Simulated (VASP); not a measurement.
Run report: ZnO, single-point calculation (part 1 of 2)

- system: ZnO (P6₃mc, 4 atoms in the cell)
- method: Kohn-Sham DFT of a periodic cell, PBE, spin-orbit coupling, VASP PAW PBE potentials, recommended, no spin polarisation (VASP 6.6.1)

The structure derives from an entry of the Crystallography Open Database. It belongs to a series of runs on one base structure; here: grid = ENCUT=400 k=5x5x3 EDIFF=1e-07 PREC=Accurate LASPH=True LREAL=False SIGMA=0.02.

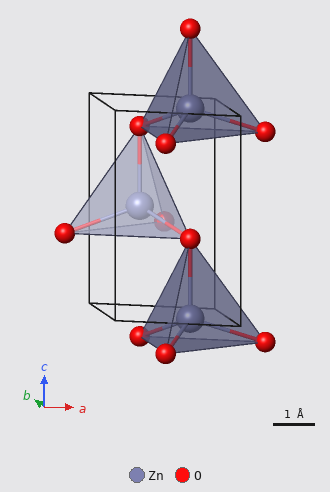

*The input geometry (polyhedral view of the cell of the calculation, seen slightly off an axis; polyhedra are completed across the faces of the cell).*

INCAR
```
SYSTEM = ZnO
  PREC = Accurate
  ENCUT = 400
  EDIFF = 1E-7
  ISMEAR = 0
  SIGMA = 0.02
  LREAL = .FALSE.
  LASPH = .TRUE.
  NELM = 100
  ALGO = Normal
  ISIF = 2
  LWAVE = .FALSE.
  LCHARG = .FALSE.
  LNONCOLLINEAR = .TRUE.
  MAGMOM = 0 0 0 0 0 0 0 0 0 0 0 0
  LORBIT = 11
  LSORBIT = .TRUE.
  GGA_COMPAT = .FALSE.
  GGA = PE
  NBANDS = 52
```

KPOINTS
```
Automatic mesh
0
G
  5 5 3
  0 0 0
```

POSCAR
```
ZnO
1.0
    3.2493080000      0.0000000000      0.0000000000
   -1.6246540000      2.8139832727      0.0000000000
    0.0000000000      0.0000000000      5.2057090000
Zn O
2 2
Direct
    0.6666666667      0.3333333333      0.0000000000
    0.3333333333      0.6666666667      0.5000000000
    0.3333333333      0.6666666667      0.8790100000
    0.6666666667      0.3333333333      0.3790100000
```

Run as:
```bash
cat potpaw_PBE.64/Zn/POTCAR potpaw_PBE.64/O/POTCAR > POTCAR
mpirun -np 1 vasp_ncl > vasp.out
```

OSZICAR
```
N       E                     dE             d eps       ncg     rms          rms(c)
DAV:   1     0.342850841800E+03    0.34285E+03   -0.14108E+04  1572   0.171E+03
DAV:   2     0.325974188171E+02   -0.31025E+03   -0.28615E+03  1584   0.431E+02
DAV:   3    -0.188901866209E+02   -0.51488E+02   -0.50127E+02  1732   0.167E+02
DAV:   4    -0.210298004959E+02   -0.21396E+01   -0.21271E+01  1716   0.366E+01
DAV:   5    -0.210428365931E+02   -0.13036E-01   -0.13033E-01  1680   0.308E+00    0.146E+01
DAV:   6    -0.176473291585E+02    0.33955E+01   -0.52588E+00  2336   0.604E+01    0.890E+00
DAV:   7    -0.179077514729E+02   -0.26042E+00   -0.33687E+00  1580   0.171E+01    0.539E+00
DAV:   8    -0.179221265026E+02   -0.14375E-01   -0.51603E-01  2128   0.909E+00    0.180E+00
DAV:   9    -0.178560733785E+02    0.66053E-01   -0.11961E-01  2100   0.786E+00    0.338E-01
DAV:  10    -0.178593567960E+02   -0.32834E-02   -0.44611E-02  1592   0.156E+00    0.946E-02
DAV:  11    -0.178595997318E+02   -0.24294E-03   -0.24839E-04  1768   0.186E-01    0.760E-02
DAV:  12    -0.178596641819E+02   -0.64450E-04   -0.14507E-04  1592   0.124E-01    0.158E-02
DAV:  13    -0.178596769970E+02   -0.12815E-04   -0.23078E-05  1664   0.520E-02    0.122E-02
DAV:  14    -0.178596773185E+02   -0.32155E-06   -0.39975E-06  1608   0.242E-02    0.855E-03
DAV:  15    -0.178596763777E+02    0.94078E-06   -0.13158E-06  1860   0.145E-02    0.123E-03
DAV:  16    -0.178596762657E+02    0.11203E-06   -0.55942E-07  1668   0.588E-03    0.101E-03
DAV:  17    -0.178596762201E+02    0.45569E-07   -0.12254E-08   792   0.105E-03
   1 F= -.17859676E+02 E0= -.17859676E+02  d E =-.120580E-31  mag=     0.0000    -0.0000     0.0000
```

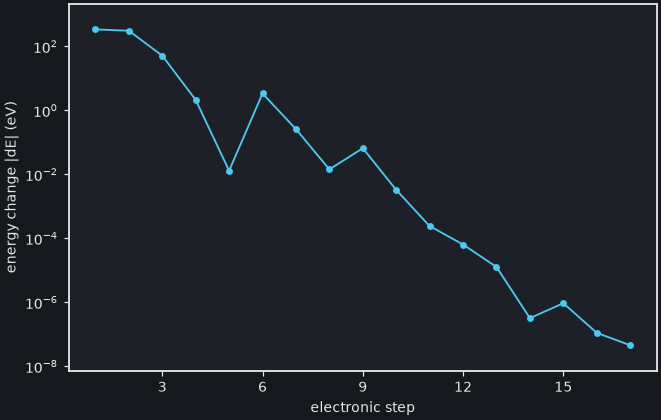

*Convergence of the self-consistent field: energy change |dE| against the electronic step.*

It takes 17 electronic steps. The density is held fixed in the first few steps, and dE rises again when its update begins.

Parts of OUTCAR
```
SYSTEM = ZnO
   PREC = Accurate
   ENCUT = 400
   EDIFF = 1E-7
   ISMEAR = 0
   LREAL = .FALSE.
   LASPH = .TRUE.
   NELM = 100
   ISIF = 2
   LNONCOLLINEAR = .TRUE.
   LORBIT = 11
   LSORBIT = .TRUE.
   GGA = PE

 Found     15 irreducible k-points:

 Following reciprocal coordinates:
            Coordinates               Weight
  0.000000  0.000000  0.000000      1.000000
  0.200000 -0.000000  0.000000      6.000000
  0.400000 -0.000000  0.000000      6.000000
  0.200000  0.200000  0.000000      6.000000
  0.400000  0.200000  0.000000      6.000000
  0.000000  0.000000  0.333333      1.000000
   k-points           NKPTS =     15   k-points in BZ     NKDIM =     15   number of bands    NBANDS=     52
   number of dos      NEDOS =    301   number of ions     NIONS =      4
   total plane-waves  NPLWV =  20736
   dimension x,y,z NGX =    24 NGY =   24 NGZ =   36
   dimension x,y,z NGXF=    48 NGYF=   48 NGZF=   72
   ions per type =               2   2
   NGX,Y,Z   is equivalent  to a cutoff of  12.28, 12.28, 11.50 a.u.
   NGXF,Y,Z  is equivalent  to a cutoff of  24.56, 24.56, 22.99 a.u.
 SYSTEM =  ZnO
   PREC   = accura    normal or accurate (medium, high low for compatibility)
   ISTART =      0    job   : 0-new  1-cont  2-samecut
   ICHARG =      2    charge: 1-file 2-atom 10-const
   ISPIN  =      1    spin polarized calculation?
   LNONCOLLINEAR =      T non collinear calculations
   LSORBIT =      T    spin-orbit coupling
   LASPH  =      T    aspherical Exc in radial PAW
   ENCUT  =  400.0 eV  29.40 Ry    5.42 a.u.   5.30  5.30  8.49*2*pi/ulx,y,z
   NELM   =    100;   NELMIN=  2; NELMDL= -5     # of ELM steps
   EDIFF  = 0.1E-06   stopping-criterion for ELM
   LREAL  =      F    real-space projection
   EDIFFG = 0.1E-05   stopping-criterion for IOM
   NSW    =      0    number of steps for IOM
   IBRION =     -1    ionic relax: 0-MD 1-quasi-New 2-CG
   NFREE  =      0    steps in history (QN), initial steepest desc. (CG)
   ISIF   =      2    stress and relaxation
   ISYM   =      2    0-nonsym 1-usesym 2-fastsym
   POTIM  = 0.5000    time-step for ionic-motion
   TEBEG  =    0.0;   TEEND  =   0.0 temperature during run
   PSTRESS=    0.0 pullay stress
   NELECT =      36.0000    total number of electrons
   NUPDOWN=      -1.0000    fix difference up-down
   EMIN   =  10.00;   EMAX   =-10.00  energy-range for DOS
   EFERMI =   0.00;   METHOD = LEGACY
   ISMEAR =     0;   SIGMA  =   0.02  broadening in eV -4-tet -1-fermi 0-gaus
   EFERMI_NEDOS =   21; number of points for ismear=-14 and -15
   IALGO  =     38    algorithm
   IMIX   =      4    mixing-type and parameters
     AMIX     =   0.40;   BMIX     =  1.00
     AMIX_MAG =   1.60;   BMIX_MAG =  1.00
  volume/ion in A,a.u.               =      11.90        80.30
  Fermi-wavevector in a.u.,A,eV,Ry     =   1.491574  2.818667 30.270160  2.224794
  Thomas-Fermi vector in A             =   2.604212
   LORBIT       =     11    0 simple, 1 ext, 2 COOP (PROOUT), +10 PAW based schemes
   GGA     = PE    functional components
   LHFCALC =     F    Hartree Fock is set to
   AEXX    =    0.0000 exact exchange contribution
   IVDW    =     0    specifies the selected vdW correction
   LEPSILON=     F    determine dielectric tensor
   LRPA    =     F    only Hartree local field effects (RPA)
 Gauss-broadening in eV      SIGMA  =   0.02
  energy-cutoff  :      400.00
  volume of cell :       47.60
 maximum number of plane-waves:      1752
 NGX is ok and might be reduce to    24
   NGX = 11   NGY = 11   NGZ = 17

 number of electron      36.0000066 magnetization      -0.0000000      0.0000000      0.0000000

 number of electron      36.0000066 magnetization      -0.0000000     -0.0000000      0.0000000

 number of electron      36.0000066 magnetization       0.0000000      0.0000000      0.0000000

 Free energy of the ion-electron system (eV)
  ---------------------------------------------------
  ext. energy  EPLUGINS =         0.00000000
  ---------------------------------------------------
  free energy    TOTEN  =       -17.85967622 eV

  energy without entropy =      -17.85967622  energy(sigma->0) =      -17.85967622

 E-fermi :   1.3841     XC(G=0): -10.9090     alpha+bet : -7.9033

 val. band max:        1.2232413835   @ k =   0.0000   0.0000   0.0000
 cond. band min:       1.9886472919   @ k =   0.0000   0.0000   0.0000
 fundamental gap:      0.7654059084
 Fermi energy:         1.3841061779

 k-point     1 :       0.0000    0.0000    0.0000
  band No.  band energies     occupation
      1     -16.8882      1.00000
      2     -16.8882      1.00000
      3     -16.1582      1.00000
      4     -16.1582      1.00000
      5      -4.5571      1.00000
      6      -4.5571      1.00000
      7      -4.5160      1.00000
      8      -4.5160      1.00000
      9      -4.4314      1.00000
     10      -4.4314      1.00000
     11      -4.3838      1.00000
     12      -4.3838      1.00000
     13      -4.3795      1.00000
     14      -4.3795      1.00000
     15      -4.1980      1.00000
     16      -4.1980      1.00000
     17      -3.2969      1.00000
     18      -3.2969      1.00000
     19      -3.2892      1.00000
     20      -3.2892      1.00000
     21      -3.2218      1.00000
     22      -3.2218      1.00000
     23      -3.0049      1.00000
     24      -3.0049      1.00000
     25      -2.7517      1.00000
     26      -2.7517      1.00000
     27       0.3638      1.00000
     28       0.3638      1.00000
     29       0.4211      1.00000
     30       0.4211      1.00000
     31       1.1363      1.00000
     32       1.1363      1.00000
     33       1.1906      1.00000
     34       1.1906      1.00000
     35       1.2232      1.00000
     36       1.2232      1.00000
     37       1.9886      0.00000
     38       1.9886      0.00000
     39       6.4097      0.00000
     40       6.4097      0.00000
     41       9.4757      0.00000
     42       9.4757      0.00000
     43      13.9630      0.00000
     44      13.9630      0.00000
     45      14.1301      0.00000
     46      14.1301      0.00000
     47      15.2486      0.00000
     48      15.2486      0.00000

 k-point     2 :       0.2000   -0.0000    0.0000
  band No.  band energies     occupation
      1     -16.6855      1.00000
      2     -16.6850      1.00000
      3     -16.0782      1.00000
      4     -16.0738      1.00000
      5      -4.7060      1.00000
      6      -4.7002      1.00000
      7      -4.4887      1.00000
      8      -4.4250      1.00000
      9      -4.3545      1.00000
     10      -4.3349      1.00000
     11      -4.2946      1.00000
     12      -4.2875      1.00000
     13      -4.1108      1.00000
     14      -4.1054      1.00000
     15      -4.0875      1.00000
     16      -4.0486      1.00000
     17      -3.4144      1.00000
     18      -3.3714      1.00000
     19      -3.3248      1.00000
     20      -3.2531      1.00000
     21      -3.1488      1.00000
     22      -3.1249      1.00000
     23      -2.9379      1.00000
     24      -2.9074      1.00000
     25      -2.8114      1.00000
     26      -2.7152      1.00000
     27      -0.8265      1.00000
     28      -0.8263      1.00000
     29      -0.1809      1.00000
     30      -0.1357      1.00000
     31      -0.0917      1.00000
     32      -0.0751      1.00000
     33       0.8397      1.00000
     34       0.8791      1.00000
     35       0.9371      1.00000
     36       0.9535      1.00000
     37       3.8586      0.00000
     38       3.8644      0.00000
     39       7.7513      0.00000
     40       7.7637      0.00000
     41       9.4343      0.00000
     42       9.4357      0.00000
     43      11.4946      0.00000
     44      11.5129      0.00000
     45      13.3244      0.00000
     46      13.3745      0.00000
     47      14.4013      0.00000
     48      14.4040      0.00000

 k-point     3 :       0.4000   -0.0000    0.0000
  band No.  band energies     occupation
      1     -16.2953      1.00000
      2     -16.2937      1.00000
      3     -15.9842      1.00000
      4     -15.9800      1.00000
      5      -4.7980      1.00000
      6      -4.7789      1.00000
      7      -4.5090      1.00000
      8      -4.4864      1.00000
      9      -4.2484      1.00000
     10      -4.2437      1.00000
     11      -4.0011      1.00000
     12      -3.9817      1.00000
     13      -3.8154      1.00000
     14      -3.7964      1.00000
     15      -3.7422      1.00000
     16      -3.7224      1.00000
     17      -3.4389      1.00000
     18      -3.2141      1.00000
     19      -3.1941      1.00000
     20      -3.1469      1.00000
     21      -3.1233      1.00000
     22      -3.0006      1.00000
     23      -2.8143      1.00000
     24      -2.7931      1.00000
     25      -2.7273      1.00000
     26      -2.6257      1.00000
     27      -2.1872      1.00000
     28      -2.1379      1.00000
     29      -1.4615      1.00000
     30      -1.3773      1.00000
     31      -0.9265      1.00000
     32      -0.9130      1.00000
     33       0.1025      1.00000
     34       0.1522      1.00000
     35       0.4619      1.00000
     36       0.4755      1.00000
     37       6.2294      0.00000
     38       6.2413      0.00000
     39       8.6749      0.00000
     40       8.6832      0.00000
     41       8.8571      0.00000
     42       8.8625      0.00000
     43       9.7519      0.00000
     44       9.7561      0.00000
     45      11.9901      0.00000
     46      12.0416      0.00000
     47      13.5473      0.00000
     48      13.5590      0.00000

 k-point     4 :       0.2000    0.2000    0.0000
  band No.  band energies     occupation
      1     -16.3839      1.00000
      2     -16.3823      1.00000
      3     -15.9928      1.00000
      4     -15.9875      1.00000
      5      -4.6564      1.00000
      6      -4.6480      1.00000
      7      -4.5780      1.00000
      8      -4.4671      1.00000
      9      -4.2536      1.00000
     10      -4.2378      1.00000
     11      -4.1418      1.00000
     12      -4.1158      1.00000
     13      -3.8857      1.00000
     14      -3.7951      1.00000
     15      -3.7395      1.00000
     16      -3.7265      1.00000
     17      -3.4829      1.00000
     18      -3.4105      1.00000
     19      -3.3125      1.00000
     20      -3.1731      1.00000
     21      -3.1282      1.00000
     22      -3.0096      1.00000
     23      -2.8509      1.00000
     24      -2.8162      1.00000
     25      -2.6863      1.00000
     26      -2.5187      1.00000
     27      -1.6116      1.00000
     28      -1.5866      1.00000
     29      -1.4744      1.00000
     30      -1.4530      1.00000
     31      -0.9778      1.00000
     32      -0.9307      1.00000
     33       0.2653      1.00000
     34       0.3192      1.00000
     35       0.3540      1.00000
     36       0.3883      1.00000
     37       5.8339      0.00000
     38       5.8423      0.00000
     39       8.8623      0.00000
     40       8.8684      0.00000
     41       9.7275      0.00000
     42       9.7288      0.00000
     43      10.1423      0.00000
     44      10.1527      0.00000
     45      12.0559      0.00000
     46      12.1210      0.00000
     47      13.0804      0.00000
     48      13.1511      0.00000
```
